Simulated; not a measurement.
# CaPb₃: vibrational heat capacity

CaPb₃ (space group Pm3̄m, No. 221), with a = 4.865 Å. The phonons behind the curve were computed with PBEsol by density-functional perturbation theory on 2 × 2 × 2 wavevectors (a plane-wave cutoff of 420 eV and 8 × 8 × 8 k-points), at the computed lattice constants.

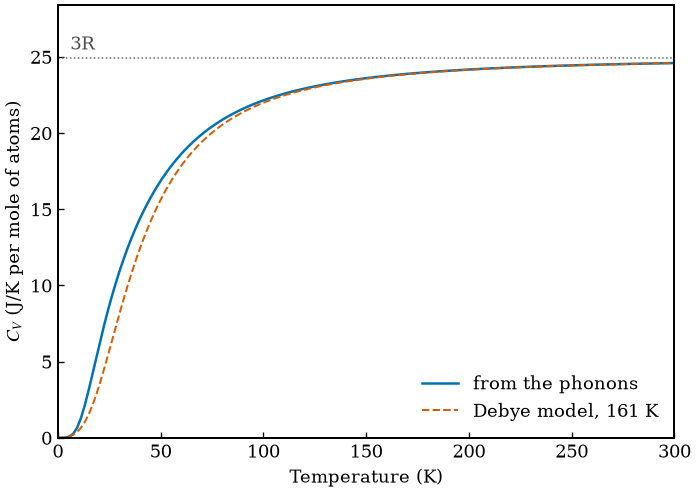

At 300 K the heat capacity is 24.6 J/K per mole of atoms, 99 % of the classical 3R = 24.9. Half of 3R is reached at 34 K and 90 % at 107 K. The highest phonon frequency is 155 cm⁻¹, which corresponds to 223 K: far below that temperature the stiffest modes are hardly excited. The dashed line is a Debye model with 161 K, taken from the second moment of the spectrum. It departs most near 24 K, where it is 2.9 J/K lower than the sum over the computed modes. All of this is harmonic, at constant volume.

The run (DFPT phonons, PBEsol, CaPb3, 4 atoms, k-mesh 8×8×8, cutoff 420 eV, q-mesh 2×2×2) took 6.7 min on 2 threads of AMD EPYC 7R43 (Zen 3), shared host.
